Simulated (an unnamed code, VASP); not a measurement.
# Na2SO4 (Thenardite) in two plane-wave programs, part 2 of 2

One calculation is typed for both programs; each brings its own data sets and cutoff. How far apart do they land?

VASP 6.6.1 and the unnamed code.

So far: The starting structure; VASP: single point, LDA.

## Step 3: unnamed code: single point, LDA

Level of this step: the unnamed code beside VASP: Kohn-Sham DFT, plane waves, LDA (unnamed code).

The unnamed code runs on its default PAW (the set named soft_2) files.

The same cell, functional (in two slightly different forms), mesh and smearing now go to the unnamed code, which takes its cutoff from its data sets.

input.yaml

```yaml
crystal:
  lattice:
    - [0.0, 4.9145, 6.151]
    - [2.934, 0.0, 6.151]
    - [2.934, 4.9145, 0.0]
  atoms:
    - { symbol: S, position: [0.5, 0.5, 0.5] }
    - { symbol: S, position: [0.75, 0.75, 0.75] }
    - { symbol: Na, position: [0.1834, 0.8166, 0.1834] }
    - { symbol: Na, position: [0.8166, 0.1834, 0.8166] }
    - { symbol: Na, position: [0.0666, 0.4334, 0.0666] }
    - { symbol: Na, position: [0.4334, 0.0666, 0.4334] }
    - { symbol: O, position: [0.4891, 0.3753, 0.3333] }
    - { symbol: O, position: [0.8023, 0.3333, 0.3753] }
    - { symbol: O, position: [0.3333, 0.8023, 0.4891] }
    - { symbol: O, position: [0.3753, 0.4891, 0.8023] }
    - { symbol: O, position: [0.7609, 0.8747, 0.9167] }
    - { symbol: O, position: [0.4477, 0.9167, 0.8747] }
    - { symbol: O, position: [0.9167, 0.4477, 0.7609] }
    - { symbol: O, position: [0.8747, 0.7609, 0.4477] }
hamiltonian:
  xc: lda
  pseudopotentials: { kind: paw }
kpoints:
  mp_grid: { grid: [4, 4, 4] }
scf:
  occupations: { method: gaussian, width: 0.01 }
  n_extra_bands: 7
output:
  forces: true
  stress: true
  eigenvalues: true
  write_density: true
  write_potential: true
  elf: true
  volumetric_format: npy
```

Launch:

```bash
> dft run input.yaml --threads 4 --pin off --max-ram 9216MiB --backend cpu --events-out ev --progress --plain --runs-dir out
```

Numbers of over 12 decimals in the logs are rounded to 6 here.

The log of the run:

```text
scf.n_extra_bands = 7 over 48 filled bands (N_el = 96.0): the run solves 55 bands
Engine: dft, x86_64-unknown-linux-gnu
Pseudopotentials: kind: paw
Pseudopotential: S, paw, valence charge 6, recommended cutoff 420 eV (normal), S.paw
Pseudopotential: Na, paw, valence charge 9, recommended cutoff 420 eV (normal), Na.paw
Pseudopotential: O, paw, valence charge 6, recommended cutoff 420 eV (normal), O.paw
Functional definition: SPW92
  exchange = slater_x
  correlation = pw_c
Crystal: 14 atoms, lattice volume = 177.384 Å³
Basis set: ecut = 420 eV, 3481 PW (Γ)
Bands: 55, of which v1, the nominal top of the filled ones, is band 48 counted from 1 (47 counted from 0)
Symmetry: 8 space group operations
Space group: Fddd (ITA 70), of the structure as read, at distance tolerance 5.6e-5 Å
k-points: 18 of 64
Non-local potential: S, projectors of the file, l = 0: 2, l = 1: 2, l = 2: 2
Non-local potential: Na, projectors of the file, l = 0: 3, l = 1: 2, l = 2: 1
Non-local potential: O, projectors of the file, l = 0: 2, l = 1: 2, l = 2: 1
PAW form: soft (Blöchl's): semilocal exchange-correlation on the pseudo side does not see the compensation charge
PAW frozen core: S, regenerated for the run's functional, and the local potential with it (the file was generated under x = pbe(κ = 0.804, μ = 0.219515), c = pbe(β = 0.066725))
PAW frozen core: Na, regenerated for the run's functional, and the local potential with it (the file was generated under x = pbe(κ = 0.804, μ = 0.219515), c = pbe(β = 0.066725))
PAW frozen core: O, regenerated for the run's functional, and the local potential with it (the file was generated under x = pbe(κ = 0.804, μ = 0.219515), c = pbe(β = 0.066725))
PAW one-centre angular grid: S, 110 points (default); XC on 64 Gauss nodes
PAW one-centre angular grid: Na, 110 points (default); XC on 64 Gauss nodes
PAW one-centre angular grid: O, 110 points (default); XC on 64 Gauss nodes
Initial density: superposition of atomic densities (neutral atoms: chi_scale 0, normalization atom), corrected by the library's trained network
Initial wavefunctions: pseudopotential atomic-orbital guess
Functional: x = slater, c = lda
SCF iter   1: F=—  HF=-12053.619956 eV  |F-HF|=—  |Δ(HF+E_count)|=         —  Δρ=1.30e-2  dr2=2.34e-1  ethr=1.77e-3  ⟨swp⟩=7.6  Hψ=4525  notcnv=0
preconditioner: auto → Resta (q_TF=auto, 2.463 Å⁻¹)  ε∞=2.9  [insulator: Δε(μ)=4.764 eV  Ē_g=19.047 eV  σ=0.010 eV  W_gap=1.00  n_scr=44 (ndim 8)  ℏωp=26.2 eV  f_vac=0.123  D(μ)=0.00/eV (n_scr^D=0)  ε∞_Penn≈2.9]
SCF iter   2: F=—  HF=-12053.533823 eV  |F-HF|=—  |Δ(HF+E_count)|=   8.61e-2  Δρ=3.37e-3  dr2=1.30e-2  ethr=2.44e-4  ⟨swp⟩=3.7  Hψ=2126  notcnv=0  defer=40
SCF iter   3: F=—  HF=-12053.529598 eV  |F-HF|=—  |Δ(HF+E_count)|=   4.22e-3  Δρ=1.44e-3  dr2=3.11e-3  ethr=1.36e-5  ⟨swp⟩=3.9  Hψ=1938  notcnv=0  defer=40
SCF iter   4: F=—  HF=-12053.528718 eV  |F-HF|=—  |Δ(HF+E_count)|=   8.80e-4  Δρ=3.67e-4  dr2=1.48e-4  ethr=3.24e-6  ⟨swp⟩=2.2  Hψ=1358  notcnv=0  defer=40
SCF iter   5: F=—  HF=-12053.528714 eV  |F-HF|=—  |Δ(HF+E_count)|=   3.80e-6  Δρ=7.88e-5  dr2=6.60e-6  ethr=1.54e-7  ⟨swp⟩=2.9  Hψ=1813  notcnv=0  defer=40
SCF iter   6: F=—  HF=-12053.528809 eV  |F-HF|=—  |Δ(HF+E_count)|=   9.49e-5  Δρ=8.89e-6  dr2=1.42e-7  ethr=6.87e-9  ⟨swp⟩=2.8  Hψ=1671  notcnv=0  defer=40
SCF iter   7: F=-12053.528809 eV  HF=-12053.528809 eV  |F-HF|=8.46e-9  |Δ(HF+E_count)|=   6.36e-8  Δρ=2.46e-6  dr2=1.46e-8  ethr=1.04e-10  ⟨swp⟩=15.4  Hψ=6960  notcnv=0
SCF 1 converged in 7 iterations: F = -12053.528809 eV  dr2 = 1.46e-8
  greatest PAW one-centre occupation: 0.999 electrons in one spin orbital (limit 2), on the Na atom at site 5 (counted from 0), in its partial waves of l = 0
SCF converged after 7 iterations
Free energy (F): -12053.528809 eV
Harris-Foulkes:  -12053.528809 eV  (|F-HF|=8.46e-9)
Internal energy: -12053.528809 eV  (E = F + TS)
E sigma→0 (E₀):  -12053.528809 eV
Fermi energy:    5.338120 eV
--- Per-component energies (eV) ---
  E_band       = -1075.972218
  E_kinetic    = 2132.622763
  E_local      = -8471.426654  (includes V_loc(G=0)·N_el)
  E_nonlocal   = 921.585059
  E_hartree    = 2971.304520
  E_xc         = -930.262365
  E_vxc        = -1127.374827  (∫ρ·V_xc dr)
  E_paw        = -3299.063231  (= ΣΔE_a)
  E_vpaw       = -474.004438  (= ΣTr[D̂ρ^β])
  E_aug_tail   = 0.020365  (compensation charges beyond the density's cutoff)
  E_ewald      = -5379.954593
  E_core_change = 1.645327  (= ΣΔE_core)
  E_smearing   = -0.000000  (= −TS)
  E_closure    = 0.000000  (closes the sum)
  Σ components = -12053.528809   (vs F -12053.528809, Δ=0.00e0)
--- Forces (eV/Å), atoms counted from 1 ---
  atom   1  S      0.00000000     0.00000000     0.00000000
  atom   2  S      0.00000000     0.00000000     0.00000000
  atom   3  Na     0.00000000     0.05952181     0.00000000
  atom   4  Na     0.00000000    -0.05952181     0.00000000
  atom   5  Na     0.00000000    -0.05952181     0.00000000
  atom   6  Na     0.00000000     0.05952181    -0.00000000
  atom   7  O     -0.19626965    -0.20504319    -0.21359102
  atom   8  O     -0.19626965     0.20504319     0.21359102
  atom   9  O      0.19626965    -0.20504319     0.21359102
  atom  10  O      0.19626965     0.20504319    -0.21359102
  atom  11  O      0.19626965     0.20504319     0.21359102
  atom  12  O      0.19626965    -0.20504319    -0.21359102
  atom  13  O     -0.19626965     0.20504319    -0.21359102
  atom  14  O     -0.19626965    -0.20504319     0.21359102
  max |Σ_I F_I| component: 1.11e-16 eV/Å
--- Stress (GPa, compression-positive) ---
       -1.971707       0.000000       0.000000
        0.000000      -1.892755       0.000000
        0.000000       0.000000      -2.265324
  P = ⅓ Tr σ = -2.0433 GPa (-20.433 kbar)
--- Band table (eV; the first three rows and the last of 18) ---
  k-point 0: bands = [... 44 lower, 2.4188, 2.6047, 2.6728, 2.8589, 7.8076, 10.7987, 11.1692, 11.2525, ... 3 higher]
  k-point 1: bands = [... 44 lower, 2.4302, 2.5432, 2.6215, 2.8530, 8.5226, 10.5538, 11.0927, 11.2526, ... 3 higher]
  k-point 2: bands = [... 44 lower, 2.4122, 2.5137, 2.5888, 2.8061, 9.7140, 10.2159, 10.6721, 11.1323, ... 3 higher]
  k-point 17: bands = [... 44 lower, 2.5602, 2.5602, 2.6583, 2.6583, 9.3104, 9.3104, 11.4517, 11.4517, ... 3 higher]
```

Elapsed: 2.9 s, on 4 threads of AMD EPYC 7B13 (Zen 3), shared host; peak memory 0.65 GiB; 11 s of CPU time.

The run ends at a pressure of -2.04 GPa, with forces up to 0.36 eV/Å.

## Step 4: Side by side

Known differences besides the PAW data sets themselves: the two LDA forms differ slightly; the data sets hold 96 valence electrons in the unnamed code (default PAW (the set named soft_2) files) and 88 in VASP; the cutoff is 420 eV in the unnamed code and 520 eV in VASP; the unnamed code makes its cores anew for this functional, VASP keeps those of its PBE data sets. Total energies have different zeros and are not compared.

Compared:

```tsv
quantity	unnamed code	VASP	difference
pressure (GPa)	-2.04	-2.01	-0.04
gap on the k mesh (eV)	4.939	4.935	+0.004
```

Forces on 10 of the 14 atoms, picked by the larger force of the two programs (eV/Å; atoms numbered as in POSCAR):

```tsv
atom	unnamed code x, y, z	VASP x, y, z
Na3	0.000, 0.060, 0.000	0.000, 0.051, 0.000
Na4	0.000, -0.060, 0.000	0.000, -0.051, 0.000
O7	-0.196, -0.205, -0.214	-0.214, -0.226, -0.232
O8	-0.196, 0.205, 0.214	-0.214, 0.226, 0.232
O9	0.196, -0.205, 0.214	0.214, -0.226, 0.232
O10	0.196, 0.205, -0.214	0.214, 0.226, -0.232
O11	0.196, 0.205, 0.214	0.214, 0.226, 0.232
O12	0.196, -0.205, -0.214	0.214, -0.226, -0.232
O13	-0.196, 0.205, -0.214	-0.214, 0.226, -0.232
O14	-0.196, -0.205, 0.214	-0.214, -0.226, 0.232
```

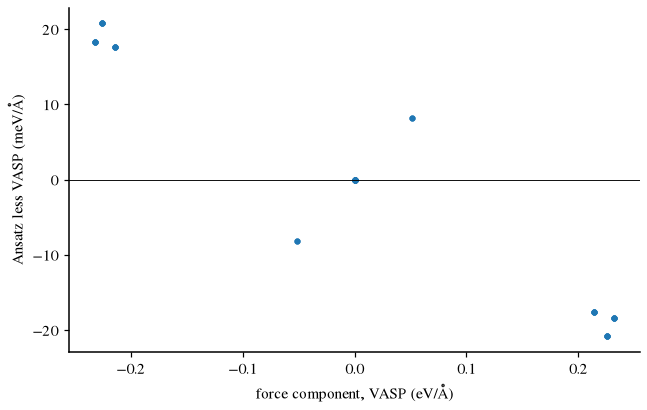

Difference of the force components against their size.

The forces differ by 15 meV/Å r.m.s., which is 8.6 % of the r.m.s. force of 0.17 eV/Å (both taken over all components). The unnamed code's pressure holds a Pulay correction of 0.74 GPa; VASP's holds none.

## Step 5: Further runs

The difference is large enough to ask for its cause, so further runs change the set-up of one program at a time, as the table lists.

```tsv
run	r.m.s. force difference (meV/Å)
as above	15
cores kept as stored, as VASP does, whose cores stay as stored	2.5
The unnamed code's larger PAW set (cutoff 900 eV)	4.6
norm-conserving potentials (cutoff 1197 eV)	109
```

Wall times of the further runs, in the table's order: the unnamed code 2.1 s, the unnamed code 12 s and the unnamed code 12 s, on 4 threads of AMD EPYC 7B13 (Zen 3), shared host.

## Step 6: Summary of results

| Quantity | Value |
| --- | --- |
| r.m.s. force difference (single point, LDA) | 15 meV/Å |

In words: The r.m.s. force difference is 15 meV/Å (single point, LDA), beyond the 12 meV/Å picked in this series as the mark of a large difference. For single point, LDA: with cores kept as stored, as VASP does, whose cores stay as stored the r.m.s. force difference shrinks in size, from 15 to 2.5 meV/Å. How closely two codes agree says nothing of how well the functional describes the real material.

[Lines on the potential files, build, host, timing and source positions are cut from VASP's logs without a mark.]

[Logs are printed without paths, hosts, clocks, repeated set-up lines and the standing remarks that a program may print on its own settings, such as how far it seeks lower states.]

[Hosts, paths, dates, database ids (printed as entryN), source tags and the programs' standing remarks are cut or masked in the printed files.]
